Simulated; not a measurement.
# CH₅FSi₂: a few dozen steps of dynamics

What does CH₅FSi₂ do in its first 30 fs with a Langevin thermostat, with the temperature set to 700 K?

Computed with an electronic-structure code, Gaussian basis. Level: BLYP/6-31G* with D4 dispersion.

**1. The geometry**

The geometry comes from an earlier relaxation with PBE0-D4 in a triple-zeta def2 set; it is a stationary point, not always the lowest conformer.

9 atoms, charge 0, spin multiplicity 1.

Atoms are counted from 1 here; the program's logs count them from 0.

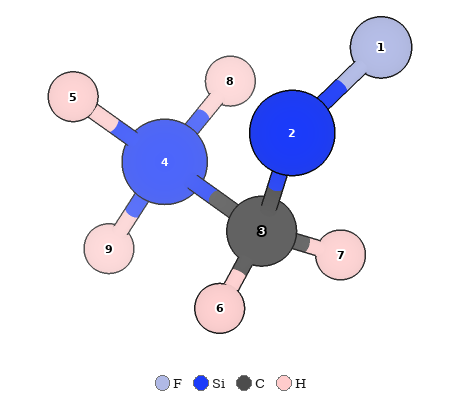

The geometry (fluorine light blue, silicon blue, carbon dark grey, hydrogen pink); atoms are numbered from 1 in the order of the file.

**2. The run**

in.yaml reads:

```yaml
crystal:
  periodic: [false, false, false]
  atoms:
    - {symbol: F, position_ang: [-0.071275, -0.414929, -2.549797]}
    - {symbol: Si, position_ang: [0.389902, 0.952483, -1.812489]}
    - {symbol: C, position_ang: [0.855639, 0.237336, -0.136619]}
    - {symbol: Si, position_ang: [-0.672380, -0.198050, 0.873910]}
    - {symbol: H, position_ang: [-1.706298, 0.864455, 0.718561]}
    - {symbol: H, position_ang: [1.438047, 0.977332, 0.422945]}
    - {symbol: H, position_ang: [1.448202, -0.677903, -0.251743]}
    - {symbol: H, position_ang: [-1.248943, -1.480175, 0.398856]}
    - {symbol: H, position_ang: [-0.344294, -0.306850, 2.319274]}
basis:
  gaussian: {orbitals: "6-31G*"}
hamiltonian: {xc: {name: BLYP}, dispersion: d4}
md: {timestep: 1 fs, n_steps: 30, ensemble: nvt_langevin, temperature: 700, initial_velocities: maxwell_boltzmann, friction: 0.01, seed: 883}
```

Command:

```
dft run in.yaml --threads 2 --pin off --events-out ev --progress --plain --max-ram 4352MiB
```

The log of the run:

```text
Functional definition: BLYP
  name "BLYP"
  cite "Becke, Phys. Rev. A 38, 3098 (1988) doi:10.1103/PhysRevA.38.3098"
  cite "Lee, Yang & Parr, Phys. Rev. B 37, 785 (1988) doi:10.1103/PhysRevB.37.785"
  parameter beta = 0.0042
  parameter a = 0.04918
  parameter b = 0.132
  parameter c = 0.2533
  parameter d = 0.349
  exchange = b88_x(beta = beta)
  correlation = lyp_c(a = a, b = b, c = c, d = d)
923 factors; their error is unknown
mean field evaluation 1: about -19579.8266 eV, gradient 6.4e1 eV
mean field evaluation 2: about -19558.1128 eV, gradient 1.1e2 eV
mean field evaluation 4: about -19588.4388 eV, gradient 1.2e1 eV
mean field evaluation 8: about -19588.6208 eV, gradient 1.8e-1 eV
mean field evaluation 16: about -19588.6209 eV, gradient 1.6e-5 eV
mean field -19588.62085243 eV, -719.8685386828 hartree, gradient 1.6e-5 eV, S^2 0.000000; 0 other end points of the search recorded, 0 dependent functions left out
the calculation of the forces begins
reference -19588.62117330 eV, -719.8685504744 hartree; 24, 24 occupied and 54, 54 virtual orbitals, 923 factors
md step     0: t =     0.00 fs  T =   622.2 K  F+E_penalty+E_count = -19589.06675108 eV  E_kin = 0.723856 eV  (28 SCF iters)
these checks for a lower state are left out or cut short: starts, cluster_reference, orbital_swaps, neighbouring_geometries, increment
923 factors; their error is unknown
mean field -19588.57844217 eV, -719.8669801343 hartree, gradient 2.2e-5 eV, S^2 0.000000; 0 other end points of the search recorded, 0 dependent functions left out
the calculation of the forces begins
reference -19588.57876313 eV, -719.8669919296 hartree; 24, 24 occupied and 54, 54 virtual orbitals, 923 factors
md step     1: t =     1.00 fs  T =   608.9 K  F+E_penalty+E_count = -19589.02429485 eV  E_kin = 0.708333 eV  (30 SCF iters, 5 dispersion substeps)
these checks for a lower state are left out or cut short: starts, cluster_reference, orbital_swaps, neighbouring_geometries, increment
923 factors; their error is unknown
mean field -19588.49421238 eV, -719.8638847468 hartree, gradient 2.2e-5 eV, S^2 0.000000; 0 other end points of the search recorded, 0 dependent functions left out
the calculation of the forces begins
reference -19588.49453366 eV, -719.8638965534 hartree; 24, 24 occupied and 54, 54 virtual orbitals, 923 factors
md step     2: t =     2.00 fs  T =   557.5 K  F+E_penalty+E_count = -19588.94000281 eV  E_kin = 0.648507 eV  (29 SCF iters, 5 dispersion substeps)
[... from here on, the SCF cycles and remarks between the steps are left out ...]
md step     3: t =     3.00 fs  T =   521.0 K  F+E_penalty+E_count = -19588.87929808 eV  E_kin = 0.606076 eV  (30 SCF iters, 5 dispersion substeps)
md step     4: t =     4.00 fs  T =   500.9 K  F+E_penalty+E_count = -19588.84315921 eV  E_kin = 0.582735 eV  (29 SCF iters, 5 dispersion substeps)
md step     5: t =     5.00 fs  T =   465.2 K  F+E_penalty+E_count = -19588.80079647 eV  E_kin = 0.541220 eV  (30 SCF iters, 5 dispersion substeps)
md step     6: t =     6.00 fs  T =   416.4 K  F+E_penalty+E_count = -19588.75004068 eV  E_kin = 0.484366 eV  (29 SCF iters, 5 dispersion substeps)
md step     7: t =     7.00 fs  T =   391.1 K  F+E_penalty+E_count = -19588.71575328 eV  E_kin = 0.455003 eV  (30 SCF iters, 5 dispersion substeps)
md step     8: t =     8.00 fs  T =   369.6 K  F+E_penalty+E_count = -19588.71796026 eV  E_kin = 0.429918 eV  (30 SCF iters, 5 dispersion substeps)
md step     9: t =     9.00 fs  T =   437.6 K  F+E_penalty+E_count = -19588.75112446 eV  E_kin = 0.509110 eV  (31 SCF iters, 5 dispersion substeps)
md step    10: t =    10.00 fs  T =   438.5 K  F+E_penalty+E_count = -19588.77623290 eV  E_kin = 0.510146 eV  (31 SCF iters, 5 dispersion substeps)
md step    11: t =    11.00 fs  T =   472.9 K  F+E_penalty+E_count = -19588.77497976 eV  E_kin = 0.550120 eV  (31 SCF iters, 5 dispersion substeps)
md step    12: t =    12.00 fs  T =   481.9 K  F+E_penalty+E_count = -19588.75339291 eV  E_kin = 0.560586 eV  (31 SCF iters, 5 dispersion substeps)
md step    13: t =    13.00 fs  T =   508.0 K  F+E_penalty+E_count = -19588.73444821 eV  E_kin = 0.590999 eV  (30 SCF iters, 5 dispersion substeps)
md step    14: t =    14.00 fs  T =   553.7 K  F+E_penalty+E_count = -19588.75229880 eV  E_kin = 0.644197 eV  (30 SCF iters, 5 dispersion substeps)
md step    15: t =    15.00 fs  T =   619.2 K  F+E_penalty+E_count = -19588.80921228 eV  E_kin = 0.720380 eV  (31 SCF iters, 5 dispersion substeps)
md step    16: t =    16.00 fs  T =   621.9 K  F+E_penalty+E_count = -19588.85347187 eV  E_kin = 0.723503 eV  (30 SCF iters, 5 dispersion substeps)
md step    17: t =    17.00 fs  T =   620.2 K  F+E_penalty+E_count = -19588.84162074 eV  E_kin = 0.721546 eV  (31 SCF iters, 5 dispersion substeps)
md step    18: t =    18.00 fs  T =   580.7 K  F+E_penalty+E_count = -19588.78227214 eV  E_kin = 0.675599 eV  (28 SCF iters, 5 dispersion substeps)
md step    19: t =    19.00 fs  T =   604.2 K  F+E_penalty+E_count = -19588.72123872 eV  E_kin = 0.702877 eV  (30 SCF iters, 5 dispersion substeps)
md step    20: t =    20.00 fs  T =   520.7 K  F+E_penalty+E_count = -19588.69509280 eV  E_kin = 0.605773 eV  (30 SCF iters, 5 dispersion substeps)
md step    21: t =    21.00 fs  T =   526.7 K  F+E_penalty+E_count = -19588.70064296 eV  E_kin = 0.612757 eV  (30 SCF iters, 5 dispersion substeps)
md step    22: t =    22.00 fs  T =   492.6 K  F+E_penalty+E_count = -19588.71823252 eV  E_kin = 0.573093 eV  (31 SCF iters, 5 dispersion substeps)
md step    23: t =    23.00 fs  T =   470.5 K  F+E_penalty+E_count = -19588.72101435 eV  E_kin = 0.547383 eV  (31 SCF iters, 5 dispersion substeps)
md step    24: t =    24.00 fs  T =   441.8 K  F+E_penalty+E_count = -19588.70631562 eV  E_kin = 0.513961 eV  (31 SCF iters, 5 dispersion substeps)
md step    25: t =    25.00 fs  T =   433.7 K  F+E_penalty+E_count = -19588.70261387 eV  E_kin = 0.504527 eV  (29 SCF iters, 5 dispersion substeps)
md step    26: t =    26.00 fs  T =   426.2 K  F+E_penalty+E_count = -19588.71116505 eV  E_kin = 0.495849 eV  (32 SCF iters, 5 dispersion substeps)
md step    27: t =    27.00 fs  T =   412.7 K  F+E_penalty+E_count = -19588.69736129 eV  E_kin = 0.480137 eV  (32 SCF iters, 5 dispersion substeps)
md step    28: t =    28.00 fs  T =   363.0 K  F+E_penalty+E_count = -19588.65455071 eV  E_kin = 0.422238 eV  (32 SCF iters, 5 dispersion substeps)
md step    29: t =    29.00 fs  T =   309.5 K  F+E_penalty+E_count = -19588.62701023 eV  E_kin = 0.360086 eV  (31 SCF iters, 5 dispersion substeps)
these checks for a lower state are left out or cut short: starts, cluster_reference, orbital_swaps, neighbouring_geometries, increment
923 factors; their error is unknown
mean field -19588.19282546 eV, -719.8528089817 hartree, gradient 1.0e-5 eV, S^2 0.000000; 0 other end points of the search recorded, 0 dependent functions left out
the calculation of the forces begins
reference -19588.19314884 eV, -719.8528208656 hartree; 24, 24 occupied and 54, 54 virtual orbitals, 923 factors
923 factors; their error is unknown
mean field evaluation 256: about -19588.2805 eV, gradient 1.2e-1 eV
mean field -19588.19282546 eV, -719.8528089817 hartree, gradient 1.1e-5 eV, S^2 0.000000; 1 other end points of the search recorded, 0 dependent functions left out
the calculation of the forces begins
reference -19588.19314884 eV, -719.8528208656 hartree; 24, 24 occupied and 54, 54 virtual orbitals, 923 factors
md step    30: t =    30.00 fs  T =   333.8 K  F+E_penalty+E_count = -19588.65189207 eV  E_kin = 0.388276 eV  (28 SCF iters, 5 dispersion substeps)
Total energy: -19588.65221545 eV, -719.8696912523 hartree
Atom 0 at    -0.326170    -0.285288    -2.425684 Å, force     0.116305     0.237345     0.000541 eV/Å
Atom 1 at     0.306937     1.072682    -1.709137 Å, force     0.137980    -0.232739     0.110841 eV/Å
Atom 2 at     1.058329     0.196922    -0.126810 Å, force    -0.656028     0.742231    -0.155252 eV/Å
Atom 3 at    -0.628271    -0.292685     0.777297 Å, force     0.869483    -0.020379    -2.261008 eV/Å
Atom 4 at    -1.436466     0.908754     0.701812 Å, force    -0.505290     1.000527     0.197449 eV/Å
Atom 5 at     1.601047     1.023908     0.473395 Å, force    -0.267278    -1.475288    -0.649576 eV/Å
Atom 6 at     1.647742    -0.678608    -0.529224 Å, force    -0.106216     0.641252     0.842284 eV/Å
Atom 7 at    -1.447447    -1.161471    -0.159833 Å, force     0.378212    -0.289410     0.641585 eV/Å
Atom 8 at    -0.470790    -0.645417     2.148960 Å, force     0.032832    -0.603539     1.273136 eV/Å
Dipole moment:     0.216607    -0.011632     0.248552 e Å
```

Wall time 20 s (2 threads of INTEL XEON PLATINUM 8581C at 2.30GHz, shared host).

**3. Frames and traces**

One row in 2; energies are counted from the first frame:

```
time (fs)  T (K)  potential (meV)  Si4–H5 (Å)
      0.0    622              0.0       1.491
      2.0    557            126.7       1.544
      4.0    501            223.6       1.584
      6.0    416            316.7       1.593
      8.0    370            348.8       1.561
     10.0    439            290.5       1.502
     12.0    482            313.4       1.445
     14.0    554            314.5       1.427
     16.0    622            213.3       1.462
     18.0    581            284.5       1.518
     20.0    521            371.7       1.556
     22.0    493            348.5       1.564
     24.0    442            360.4       1.542
     26.0    426            355.6       1.495
     28.0    363            412.2       1.453
     30.0    334            414.9       1.450
```

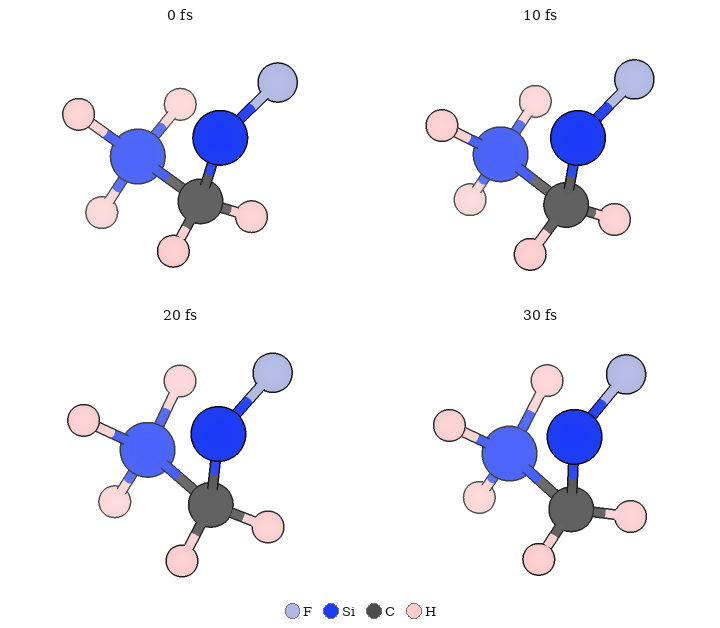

Four frames; sticks are those of the first frame.

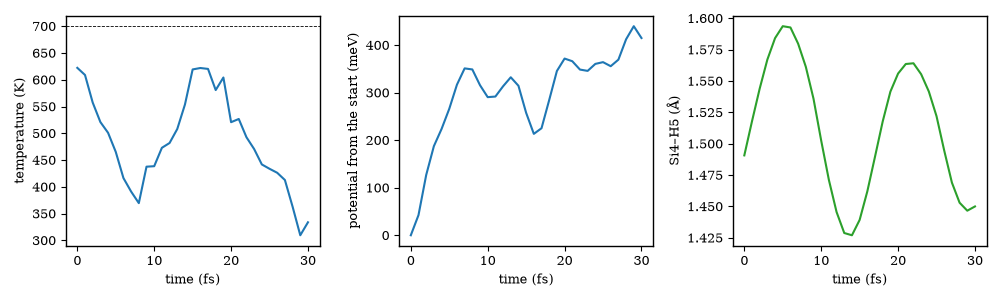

Temperature (the set value dashed), potential energy and the bond that swings most.

Positions (Å) and forces (eV/Å) at 30.0 fs:

```xyz
9

F    -0.326   -0.285   -2.426    0.116    0.237    0.001
Si    0.307    1.073   -1.709    0.138   -0.233    0.111
C     1.058    0.197   -0.127   -0.656    0.742   -0.155
Si   -0.628   -0.293    0.777    0.869   -0.020   -2.261
H    -1.436    0.909    0.702   -0.505    1.001    0.197
H     1.601    1.024    0.473   -0.267   -1.475   -0.650
H     1.648   -0.679   -0.529   -0.106    0.641    0.842
H    -1.447   -1.161   -0.160    0.378   -0.289    0.642
H    -0.471   -0.645    2.149    0.033   -0.604    1.273
```

**4. What came out**

| quantity | value |
| --- | --- |
| length | 30 steps of 1.0 fs |
| temperature, first and last frame | 622, 334 K |
| temperature, second half | mean 486 K, from 310 to 622 K |
| swing of the potential | 440 meV |
| range of Si4–H5 | 1.427 to 1.594 Å |

What this shows: From 622 K at the start the temperature swings between 310 and 622 K: with 9 atoms it has no steady value yet; starting near a minimum, about half of the kinetic energy flows into the potential. The first value differs from the one set because the log counts other degrees of freedom than the draw of velocities did. Si4–H5 swings most, by 0.17 Å; no bond breaks. A run of 30 fs gives no averages.

Hardware: 2 threads of Intel Xeon Platinum 8581C. The machine was shared, and the program was a development build.
